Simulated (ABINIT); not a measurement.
# Electron bands of MgF₂

Sellaite (MgF₂) in the tetragonal space group P4₂/mnm, a = 4.625 Å and c = 3.052 Å. These bands were taken from a PBE calculation by ABINIT (a plane-wave cutoff of 1034 eV). Dots are the computed points. Zero is the top of the valence band.

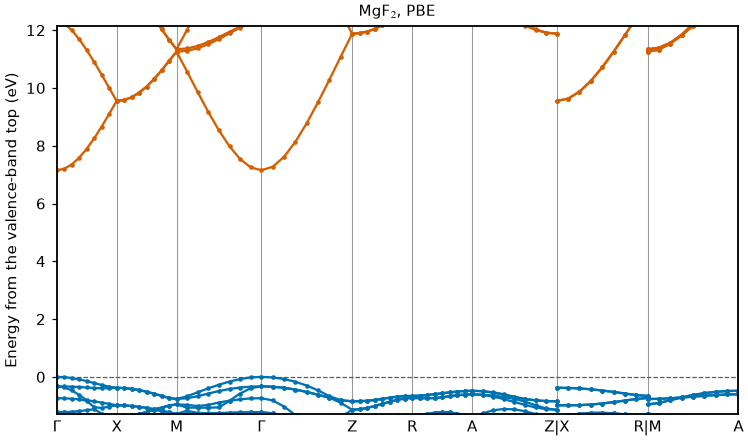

Both band edges lie at Γ on this path. The gap is 7.15 eV and direct on this path, to within 0.01 eV. Gaps from PBE tend to fall short of measured ones, often by a third or more.

| point | highest filled (eV) | lowest empty (eV) | difference (eV) |
| --- | --- | --- | --- |
| Γ | 0.00 | 7.15 | 7.15 |
| X | −0.38 | 9.55 | 9.92 |
| M | −0.77 | 11.25 | 12.02 |
| Z | −0.85 | 11.88 | 12.72 |
| R | −0.66 | 12.79 | 13.45 |
| A | −0.48 | 13.36 | 13.84 |

Some of these levels lie outside the frame of the plot.

Measured cost of this study's runs, whether or not they are used above (ABINIT, PBE, MgF2, 6 atoms, cutoff 38 Ha), all on 4 MPI ranks of Intel Xeon Platinum 8259CL at 2.50GHz (Skylake/Cascade Lake), shared host:

| run | k-mesh | wall time |
| --- | --- | --- |
| SCF | 4×4×6 | 60 s |
| bands | – | 88 s |

Each time is that of one step. Some steps read the files of earlier runs, which need not all be listed here.
